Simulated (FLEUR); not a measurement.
# TiTe2: 7 runs along one coordinate

System: TiTe2 (P-3m1, 3 atoms in the cell).
Method: Kohn-Sham DFT of a periodic cell, PBEsol, all-electron, no spin polarisation (FLEUR MaX-R8.1 (later development tree)).

The 7 runs differ only in the geometry, by an even scaling of the cell at fixed fractional positions. The structure derives from an entry of the Crystallography Open Database.

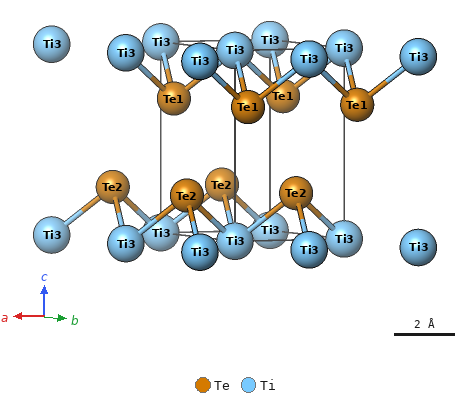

Figure 1. The structure of run 4 (ball-and-stick view of the cell of the calculation, repeated 2 × 2 × 1, seen at an oblique angle; atoms are numbered from 1 in the order of the input). An atom can appear more than once, as a periodic image.

## Input of run 4
```
<?xml version="1.0" encoding="UTF-8" standalone="no"?>
<fleurInput fleurInputVersion="0.39">
   <comment>
      TiTe2                                                                                               
   </comment>
   <calculationSetup>
      <cutoffs Kmax="4.3" Gmax="13.3" GmaxXC="13.3" numbands="0"/>
      <scfLoop itmax="60" minDistance="0.00001" maxIterBroyd="15" imix="Anderson" alpha="0.05" precondParam="0.0" spinf="2.0" sdNocoIR="T"/>
      <coreElectrons ctail="T" frcor="F" kcrel="0" coretail_lmax="0"/>
      <xcFunctional name="PBEs" relativisticCorrections="F"/>
      <magnetism jspins="1"/>
      <soc l_soc="F" theta="0.0" phi="0.0" spav="F"/>
      <expertModes spex="0" secvar="F"/>
      <geometryOptimization l_f="T" forcealpha="1.0" forcemix="BFGS" epsdisp="0.0005" epsforce="0.0002"/>
      <ldaU l_linMix="F" mixParam="0.05" spinf="1.0"/>
   </calculationSetup>
   <cell>
      <bzIntegration valenceElectrons="56.0" mode="hist" fermiSmearingEnergy="0.00183747">
         <kPointListSelection listName="default-1"/>
         <!-- k-points included here -->
         <xi:include xmlns:xi="http://www.w3.org/2001/XInclude" href="kpts.xml"> </xi:include>
      </bzIntegration>
      <!-- symmetry operations included here -->
      <xi:include xmlns:xi="http://www.w3.org/2001/XInclude" href="sym.xml"> </xi:include>
      <bulkLattice scale="1.0">
         <bravaisMatrix>
            <row-1>    7.1374955726142000     0.0000000000000000     0.0000000000000000</row-1>
            <row-2>   -3.5687477863071000     6.1812524852945243     0.0000000000000000</row-2>
            <row-3>    0.0000000000000000     0.0000000000000000    12.2794403576507989</row-3>
         </bravaisMatrix>
      </bulkLattice>
   </cell>
   <atomSpecies>
      <species name="Tellurium (Te)" element="Te" atomicNumber="52">
         <mtSphere radius="2.42" gridPoints="823" logIncrement="0.016"/>
         <atomicCutoffs lmax="10" lnonsphr="10"/>
         <electronConfig flipSpins="F">
            <coreConfig>(1s1/2) (2s1/2) (2p1/2) (2p3/2) (3s1/2) (3p1/2) (3p3/2) (4s1/2) (3d3/2) (3d5/2)</coreConfig>
            <valenceConfig>(4p1/2) (4p3/2) (5s1/2) (4d3/2) (4d5/2) (5p1/2) (5p3/2)</valenceConfig>
            <stateOccupation state="(5p1/2)" spinUp="0.666667" spinDown="0.666667"/>
            <stateOccupation state="(5p3/2)" spinUp="1.333333" spinDown="1.333333"/>
         </electronConfig>
         <energyParameters s="5" p="5" d="5" f="4"/>
         <lo type="SCLO" l="1" n="4" eDeriv="0"/>
         <lo type="SCLO" l="1" n="4" eDeriv="1"/>
         <lo type="SCLO" l="2" n="4" eDeriv="0"/>
         <lo type="SCLO" l="2" n="4" eDeriv="1"/>
         <lo type="SCLO" l="0" n="5" eDeriv="2"/>
         <lo type="SCLO" l="3" n="4" eDeriv="2"/>
      </species>
      <species name="Titanium (Ti)" element="Ti" atomicNumber="22">
         <mtSphere radius="2.28" gridPoints="777" logIncrement="0.015"/>
         <atomicCutoffs lmax="9" lnonsphr="9"/>
         <electronConfig flipSpins="F">
            <coreConfig>(1s1/2) (2s1/2) (2p1/2) (2p3/2)</coreConfig>
            <valenceConfig>(3s1/2) (3p1/2) (3p3/2) (4s1/2) (3d3/2) (3d5/2)</valenceConfig>
            <stateOccupation state="(3d3/2)" spinUp="0.400000" spinDown="0.400000"/>
            <stateOccupation state="(3d5/2)" spinUp="0.600000" spinDown="0.600000"/>
         </electronConfig>
         <energyParameters s="4" p="4" d="3" f="4"/>
         <lo type="SCLO" l="0" n="3" eDeriv="0"/>
         <lo type="SCLO" l="1" n="3" eDeriv="0"/>
         <lo type="SCLO" l="1" n="3" eDeriv="1"/>
         <lo type="SCLO" l="2" n="3" eDeriv="2"/>
         <lo type="SCLO" l="3" n="4" eDeriv="2"/>
      </species>
   </atomSpecies>
   <atomGroups>
      <atomGroup species="Tellurium (Te)">
         <relPos label="                   1">1.000/3.000 -1.000/3.000 -.2628000000</relPos>
         <relPos label="                   2">-1.000/3.000 1.000/3.000 .2628000000</relPos>
         <force calculate="T" relaxXYZ="TTT"/>
      </atomGroup>
      <atomGroup species="Titanium (Ti)">
         <relPos label="                   3">.0000000000 .0000000000 .0000000000</relPos>
         <force calculate="T" relaxXYZ="TTT"/>
      </atomGroup>
   </atomGroups>
   <output dos="F" band="F" slice="F">
      <checks vchk="F" cdinf="F"/>
      <bandDOS minEnergy="-.5*Htr" maxEnergy="0.5*Htr" sigma="0.015" storeEVData="T"/>
      <vacuumDOS vacdos="F" integ="F" star="F" nstars="0" locx1="0.0" locy1="0.0" locx2="0.0" locy2="0.0" nstm="0" tworkf="0.0"/>
      <unfoldingBand unfoldBand="F" supercellX="1" supercellY="1" supercellZ="1"/>
      <plotting iplot="0" polar="F">
         <plot TwoD="T" vec1="  1.0  0.0  0.0" vec2="  0.0  1.0  0.0" vec3="  0.0  0.0  1.0" zero="  0.0  0.0  0.0" file="plot"/>
      </plotting>
      <chargeDensitySlicing numkpt="0" minEigenval="0.0" maxEigenval="0.0" nnne="0" pallst="F"/>
      <specialOutput eonly="F"/>
      <moessbauerParams electricFieldGradient="T" isomerShift="T" coreHyperfine="T" valenceHyperfine="T"/>
      <magneticCircularDichroism mcd="F" energyLo="-10.0" energyUp="0.0"/>
   </output>
  <!-- We include the file relax.xml here to enable relaxations (see documentation) -->
  <xi:include xmlns:xi="http://www.w3.org/2001/XInclude" href="relax.xml"> <xi:fallback/> </xi:include>
</fleurInput>
```

Command:
```bash
inpgen -f crystal.txt -profile fastHighL; fleur_MPI
```

Run 6 has the same physical settings and fractional positions; its lattice vectors (Å) are:
```
   3.826703    0.000000    0.000000
  -1.913352    3.314022    0.000000
   0.000000    0.000000    6.583510
```

## Results, with one run withheld

| run | volume per atom (Å³) | free energy per atom, from the lowest run given (meV) |
| --- | --- | --- |
| 1 | 25.154 | 3.86 |
| 2 | 25.689 | 0.00 |
| 3 | 26.225 | 1.09 |
| 4 | 26.760 | 6.62 |
| 5 | 27.295 | 16.18 |
| 6 | 27.830 | ? |
| 7 | 28.365 | 45.71 |

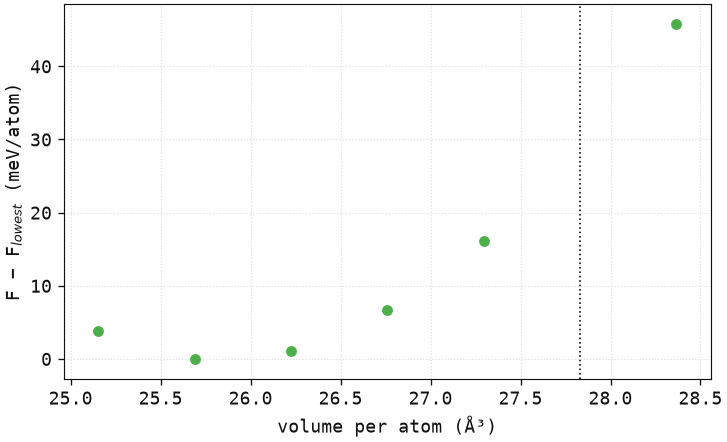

Figure 2. Free energy per atom of the runs given; the dotted line marks run 6.

Estimate the energy of run 6 from the others.

A cubic polynomial in V^(−2/3) (the Birch–Murnaghan form), fitted to the 6 runs given, misses them by at most 0.01 meV per atom. With x = V^(−2/3) − 0.11237 Å⁻², it reads F = 3.9256 − 3968.7 x + 9.5904e+05 x² + 5.1257e+05 x³ (meV per atom). At run 6 it gives 29.32 meV per atom, and the run itself gives 29.33. The fit has its minimum at 25.832 Å³ per atom, where V d²F/dV² gives 69.5 GPa. Cell shape and fractional positions are held, so this is the stiffness under even scaling; the relaxed bulk modulus wasn't computed and can be far lower in a crystal of layers, chains or molecules like this one.

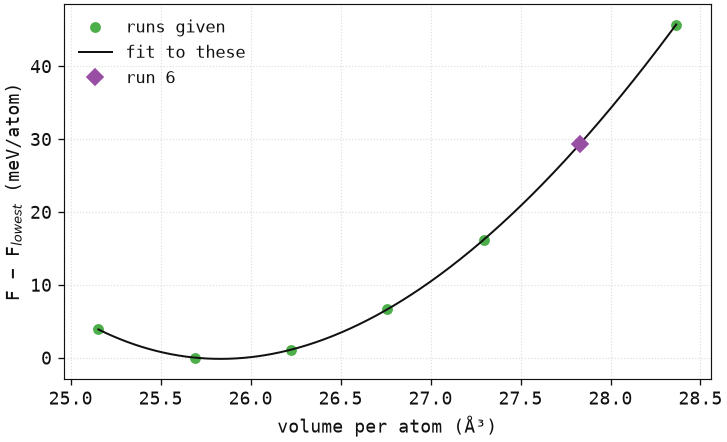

Figure 3. The fit and the withheld run.

## Output (run 6)
```
Welcome to FLEUR        (www.flapw.de)
      MaX-Release 8.1          (www.max-centre.eu)

 ========== k-point set info ==========
 Selected k-point list: default-1
 k-point list type: mesh
 8 x 8 x 4
 Number of k points: 35

 ------------Calculation Setup---------------------------
 Number of MPI-tasks      :            1
 Number of PE/node        :            1
 Number of OMP-threads    :            1
 Most efficient MPI parallelization for:
           1           5           7          35
 Additional eigenvalue parallelization possible
 Number of basis functions:          893
 Approximate size of matrices (H+S) per k-point:         0.012 GB
 --------------------------------------------------------

 Iteration:     1   Distance:       6.68373086 me/bohr^3

 Iteration:     2   Distance:       6.16606327 me/bohr^3

 Iteration:     3   Distance:       5.14170697 me/bohr^3

 Iteration:     4   Distance:       2.60705265 me/bohr^3

 Iteration:     5   Distance:       2.94128691 me/bohr^3

 Iteration:     6   Distance:       1.16454376 me/bohr^3

 Iteration:     7   Distance:       0.70117632 me/bohr^3

 Iteration:     8   Distance:       0.17574256 me/bohr^3

 Iteration:     9   Distance:       0.08083259 me/bohr^3

 Iteration:    10   Distance:       0.01993096 me/bohr^3

 Iteration:    11   Distance:       0.01876585 me/bohr^3

 Iteration:    12   Distance:       0.00680732 me/bohr^3

 Iteration:    13   Distance:       0.00103200 me/bohr^3

 Iteration:    14   Distance:       0.00039351 me/bohr^3

 Iteration:    15   Distance:       0.00009705 me/bohr^3

 Iteration:    16   Distance:       0.00005882 me/bohr^3

 Iteration:    17   Distance:       0.00002498 me/bohr^3

 Iteration:    18   Distance:       0.00001269 me/bohr^3

 Iteration:    19   Distance:       0.00000360 me/bohr^3

 ********************************************************************
 Run finished successfully
 Stop message:
   all done
 ********************************************************************
```

Wall-clock times with 3 atoms in the input: PBEsol equation of state (6 runs), 2.8 to 3.6 min each; PBEsol single point, 4.6 min. They ran on one thread of Arm Neoverse V2. Each time covers all that its run computed. The hosts were shared, so the times are rough.
